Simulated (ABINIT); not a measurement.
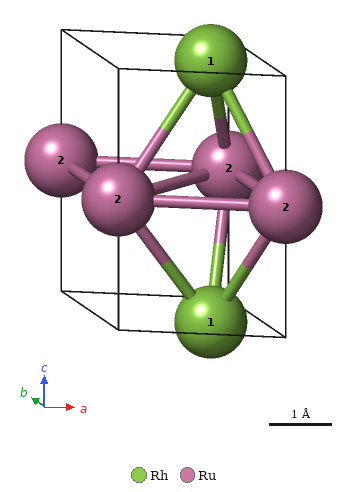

The structure as given in the input (ball-and-stick view of the cell of the calculation, seen slightly off an axis; atoms are numbered from 1 in the order of the input). Near neighbours in the crystal (not all of them lie inside the picture): Rh has 6 Rh at 2.75 Å and 6 Ru at 2.69 Å; Ru has 6 Rh at 2.69 Å and 6 Ru at 2.75 Å.

# Positron calculation of RuRh (part 1 of 2)

RuRh (P-6m2, 2 atoms in the cell), computed with Kohn-Sham DFT of a periodic cell, LDA, JTH PAW LDA v2.0, no spin polarisation (ABINIT 10.8.3).

The structure derives from a Materials Project entry. The geometry was changed: volume scaled by 1.04.

Log
```
.Version 10.8.3 of ABINIT
 DATASET    1 : space group P-6 m 2 (#187); Bravais hP (primitive hexag.)
================================================================================
 Values of the parameters that define the memory need for DATASET  1.
     intxc =       0    ionmov =       0      iscf =      17    lmnmax =      18
     lnmax =       6     mgfft =      30  mpssoang =       3    mqgrid =    3001
     natom =       2  nloc_mem =       2    nspden =       1   nspinor =       1
    nsppol =       1      nsym =      12    n1xccc =       1    ntypat =       2
    occopt =       3   xclevel =       1
       mpw =         548          nfft =       12000          nkpt =          30
 PAW method is used; the additional fine FFT grid is defined by:
   mgfftf=        45    nfftf =     32805
================================================================================
================================================================================

 DATASET    2 : space group P-6 m 2 (#187); Bravais hP (primitive hexag.)
================================================================================
 Values of the parameters that define the memory need for DATASET  2.
     intxc =       0    ionmov =       0      iscf =      17    lmnmax =      18
     lnmax =       6     mgfft =      30  mpssoang =       3    mqgrid =    3001
     natom =       2  nloc_mem =       2    nspden =       1   nspinor =       1
    nsppol =       1      nsym =      12    n1xccc =       1    ntypat =       2
    occopt =       2   xclevel =       1
       mpw =         269          nfft =       12000          nkpt =           1
 PAW method is used; the additional fine FFT grid is defined by:
   mgfftf=        45    nfftf =     32805
================================================================================
================================================================================

--------------------------------------------------------------------------------
------------- Echo of variables that govern the present computation ------------
--------------------------------------------------------------------------------
 -outvars: echo values of preprocessed input variables --------
            acell      5.1874291878E+00  5.1874291880E+00  8.2296288934E+00 Bohr
              amu      1.02905500E+02  1.01070000E+02
          chkprim           0
      chksymtnons           0
             ecut      1.50000000E+01 Hartree
           getden1          0
           getden2          1
              ixc           7
      ixcpositron1          1
      ixcpositron2          3
           jdtset        1    2
           kptopt1          1
           kptopt2          0
         kptrlatt        8    0    0      0    8    0      0    0    4
          kptrlen1     3.29185156E+01
          kptrlen2     3.00000000E+01
            natom           2
            nband1         21
            nband2          1
           ndtset           2
            ngfft          20      20      30
          ngfftdg          27      27      45
             nkpt1         30
             nkpt2          1
            nstep          80
             nsym          12
           ntypat           2
           occopt1          3
           occopt2          2
        optforces1          2
        optforces2          0
        optstress1          1
        optstress2          0
        pawecutdg      3.00000000E+01 Hartree
         positron1          0
         positron2          1
           prtden1          1
           prtden2          0
        prtebands           0
           prteig           0
            prtwf           0
            rprim      1.0000000000E+00  0.0000000000E+00  0.0000000000E+00
                      -5.0000000000E-01  8.6602540380E-01  0.0000000000E+00
                       0.0000000000E+00  0.0000000000E+00  1.0000000000E+00
           shiftk1     0.00000000E+00  0.00000000E+00  0.00000000E+00
           shiftk2     5.00000000E-01  5.00000000E-01  5.00000000E-01
          spgroup         187
           toldfe1     0.00000000E+00 Hartree
           toldfe2     1.00000000E-09 Hartree
           tolsym      1.00000000E-06
           tolvrs1     1.00000000E-10
           tolvrs2     0.00000000E+00
           tsmear1     3.67493222E-03 Hartree
           tsmear2     1.00000000E-02 Hartree
            typat      1  2
           useylm           1
           xangst      1.3725346537E+00  7.9243325186E-01  0.0000000000E+00
                       0.0000000000E+00  0.0000000000E+00  2.1774660308E+00
            xcart      2.5937145939E+00  1.4974818191E+00  0.0000000000E+00
                       0.0000000000E+00  0.0000000000E+00  4.1148144467E+00
             xred      6.6666666667E-01  3.3333333333E-01  0.0000000000E+00
                       0.0000000000E+00  0.0000000000E+00  5.0000000000E-01
            znucl       45.00000   44.00000

================================================================================

 chkinp: Checking input parameters for consistency, jdtset=   1.

 chkinp: Checking input parameters for consistency, jdtset=   2.

================================================================================
== DATASET  1 ==================================================================

--- !DatasetInfo
iteration_state: {dtset: 1, }
dimensions: {natom: 2, nkpt: 30, mband: 21, nsppol: 1, nspinor: 1, nspden: 1, mpw: 548, }
cutoff_energies: {ecut:  15.0, pawecutdg:  30.0, }
electrons: {nelect:   3.30000000E+01, charge:   0.00000000E+00, occopt:   3.00000000E+00, tsmear:   3.67493222E-03, }
meta: {optdriver: 0, ionmov: 0, optcell: 0, iscf: 17, paral_kgb: 0, }
...

 Exchange-correlation functional for the present dataset will be:
  LDA: Perdew-Wang 92 LSD fit to Ceperley-Alder data - ixc=7
  J.P.Perdew and Y.Wang, PRB 45, 13244 (1992)

 Real(R)+Recip(G) space primitive vectors, cartesian coordinates (Bohr,Bohr^-1):
 R(1)=  5.1874292  0.0000000  0.0000000  G(1)=  0.1927737  0.1112980  0.0000000
 R(2)= -2.5937146  4.4924455  0.0000000  G(2)=  0.0000000  0.2225959  0.0000000
 R(3)=  0.0000000  0.0000000  8.2296289  G(3)=  0.0000000  0.0000000  0.1215122
 Unit cell volume ucvol=  1.9178527E+02 bohr^3
 Angles (23,13,12)=  9.00000000E+01  9.00000000E+01  1.20000000E+02 degrees

 Coarse grid specifications (used for wave-functions):

 getcut: wavevector=  0.0000  0.0000  0.0000  ngfft=  20  20  30
         ecut(hartree)=     15.000   => boxcut(ratio)=   2.09089

 Fine grid specifications (used for densities):

 getcut: wavevector=  0.0000  0.0000  0.0000  ngfft=  27  27  45
         ecut(hartree)=     30.000   => boxcut(ratio)=   2.03481

--- Pseudopotential description ------------------------------------------------
- pspini: atom type   1  psp file is ./Rh.LDA_PW-JTH.xml
 Pseudopotential format is: paw10
 basis_size (lnmax)=  6 (lmn_size= 18), orbitals=   0   0   1   1   2   2
 Spheres core radius: rc_sph= 2.21251062
 Shapefunction is SIN type: shapef(r)=[sin(pi*r/rshp)/(pi*r/rshp)]**2
 Radius for shape functions =  2.00372819
 Compensation charge density is not taken into account in XC energy/potential

- pspini: atom type   2  psp file is ./Ru.LDA_PW-JTH.xml
 Pseudopotential format is: paw10
 basis_size (lnmax)=  6 (lmn_size= 18), orbitals=   0   0   1   1   2   2
 Spheres core radius: rc_sph= 2.21046734
 Shapefunction is SIN type: shapef(r)=[sin(pi*r/rshp)/(pi*r/rshp)]**2
 Radius for shape functions =  2.00219127
 Compensation charge density is not taken into account in XC energy/potential

   1.74904695E+03                                ecore*ucvol(ha*bohr**3)
--------------------------------------------------------------------------------

================================================================================

--- !BeginCycle
iteration_state: {dtset: 1, }
solver: {iscf: 17, nstep: 80, nline: 4, wfoptalg: 10, }
tolerances: {tolvrs: 1.00E-10, }
...

     iter   Etot(hartree)      deltaE(h)  residm     nres2
 ETOT  1  -205.85181411159    -2.059E+02 7.009E+00 1.397E+01
 ETOT  2  -207.76644041415    -1.915E+00 1.125E-01 5.361E+01
 ETOT  3  -207.60132892976     1.651E-01 6.246E-02 4.245E+00
 ETOT  4  -207.60524761773    -3.919E-03 9.952E-03 2.721E+00
 ETOT  5  -207.60234558884     2.902E-03 3.251E-03 4.080E-01
 ETOT  6  -207.60242740696    -8.182E-05 5.939E-03 7.461E-02
 ETOT  7  -207.60230942697     1.180E-04 9.045E-04 1.052E-02
 ETOT  8  -207.60228707886     2.235E-05 2.358E-03 2.487E-04
 ETOT  9  -207.60228724654    -1.677E-07 5.476E-04 3.235E-05
 ETOT 10  -207.60228719499     5.154E-08 1.039E-03 1.151E-05
 ETOT 11  -207.60228715641     3.858E-08 1.254E-03 4.232E-07
 ETOT 12  -207.60228715660    -1.868E-10 8.936E-04 1.811E-07
 ETOT 13  -207.60228715610     5.039E-10 1.026E-03 1.935E-08
 ETOT 14  -207.60228715605     4.349E-11 6.044E-04 1.585E-09
 ETOT 15  -207.60228715605     2.160E-12 6.562E-04 2.252E-11

 At SCF step   15       nres2   =  2.25E-11 < tolvrs=  1.00E-10 =>converged.

 Cartesian components of stress tensor (hartree/bohr^3)
  sigma(1 1)=  7.49684939E-04  sigma(3 2)=  0.00000000E+00
  sigma(2 2)=  7.49684934E-04  sigma(3 1)=  0.00000000E+00
  sigma(3 3)=  7.23386019E-04  sigma(2 1)=  1.01590802E-12

--- !ResultsGS
iteration_state: {dtset: 1, }
comment   : Summary of ground state results
lattice_vectors:
- [  5.1874292,   0.0000000,   0.0000000, ]
- [ -2.5937146,   4.4924455,   0.0000000, ]
- [  0.0000000,   0.0000000,   8.2296289, ]
lattice_lengths: [   5.18743,    5.18743,    8.22963, ]
lattice_angles: [ 90.000,  90.000, 120.000, ] # degrees, (23, 13, 12)
lattice_volume:   1.9178527E+02
convergence: {deltae:  2.160E-12, res2:  2.252E-11, residm:  6.562E-04, diffor: null, }
etotal    :  -2.07602287E+02
entropy   :   0.00000000E+00
fermie    :   5.35525810E-01
cartesian_stress_tensor: # hartree/bohr^3
- [  7.49684939E-04,   1.01590802E-12,   0.00000000E+00, ]
- [  1.01590802E-12,   7.49684934E-04,   0.00000000E+00, ]
- [  0.00000000E+00,   0.00000000E+00,   7.23386019E-04, ]
pressure_GPa:  -2.1799E+01
xred      :
- [  6.6667E-01,   3.3333E-01,   0.0000E+00, Rh]
- [  0.0000E+00,   0.0000E+00,   5.0000E-01, Ru]
cartesian_forces: # hartree/bohr
- [ -0.00000000E+00,  -0.00000000E+00,  -0.00000000E+00, ]
- [ -0.00000000E+00,  -0.00000000E+00,  -0.00000000E+00, ]
force_length_stats: {min:   0.00000000E+00, max:   0.00000000E+00, mean:   0.00000000E+00, }
...

 Integrated electronic density in atomic spheres:
 ------------------------------------------------
 Atom  Sphere_radius  Integrated_density
    1        2.21251         14.83015925
    2        2.21047         13.63724549

================================================================================

 ----iterations are completed or convergence reached----

 Mean square residual over all n,k,spin=   19.357E-07; max=  65.621E-05
 reduced coordinates (array xred) for    2 atoms
       0.666666666667      0.333333333333      0.000000000000
       0.000000000000      0.000000000000      0.500000000000
 rms dE/dt=  0.0000E+00; max dE/dt=  0.0000E+00; dE/dt below (all hartree)
    1       0.000000000000      0.000000000000      0.000000000000
    2       0.000000000000      0.000000000000      0.000000000000

 cartesian coordinates (angstrom) at end:
    1      1.37253465373333     0.79243325185776     0.00000000000000
    2      0.00000000000000     0.00000000000000     2.17746603080000

 cartesian forces (hartree/bohr) at end:
    1     -0.00000000000000    -0.00000000000000    -0.00000000000000
    2     -0.00000000000000    -0.00000000000000    -0.00000000000000
 frms,max,avg= 0.0000000E+00 0.0000000E+00   0.000E+00  0.000E+00  0.000E+00 h/b

 cartesian forces (eV/Angstrom) at end:
    1     -0.00000000000000    -0.00000000000000    -0.00000000000000
    2     -0.00000000000000    -0.00000000000000    -0.00000000000000
 frms,max,avg= 0.0000000E+00 0.0000000E+00   0.000E+00  0.000E+00  0.000E+00 e/A
 length scales=  5.187429187810  5.187429187999  8.229628893359 bohr
              =  2.745069307500  2.745069307600  4.354932061600 angstroms
 Fermi (or HOMO) energy (hartree) =   0.53553   Average Vxc (hartree)=  -0.48702
 Eigenvalues (hartree) for nkpt=  30  k points:
 kpt#   1, nband= 21, wtk=  0.00391, kpt=  0.0000  0.0000  0.0000 (reduced coord)
  -2.35819   -2.14252   -1.18404   -1.17000   -1.17000   -1.04184   -1.02744   -1.02744
   0.24398    0.31402    0.43055    0.43055    0.43776    0.46083    0.46083    0.46969
   0.46969    0.55834    0.55834    0.57238    0.86533
      occupation numbers for kpt#   1
   2.00000    2.00000    2.00000    2.00000    2.00000    2.00000    2.00000    2.00000
   2.00000    2.00000    2.00000    2.00000    2.00000    2.00000    2.00000    2.00000
   2.00000    0.00402    0.00402    0.00009    0.00000
 prteigrs : prtvol=0 or 1, do not print more k-points.
```

Cost: the ABINIT run behind this (2 atoms in its input) took 27 s on one thread of Intel Xeon at 2.7 GHz. The command was `abinit run.abi > log 2>&1`. The host was shared with other jobs.
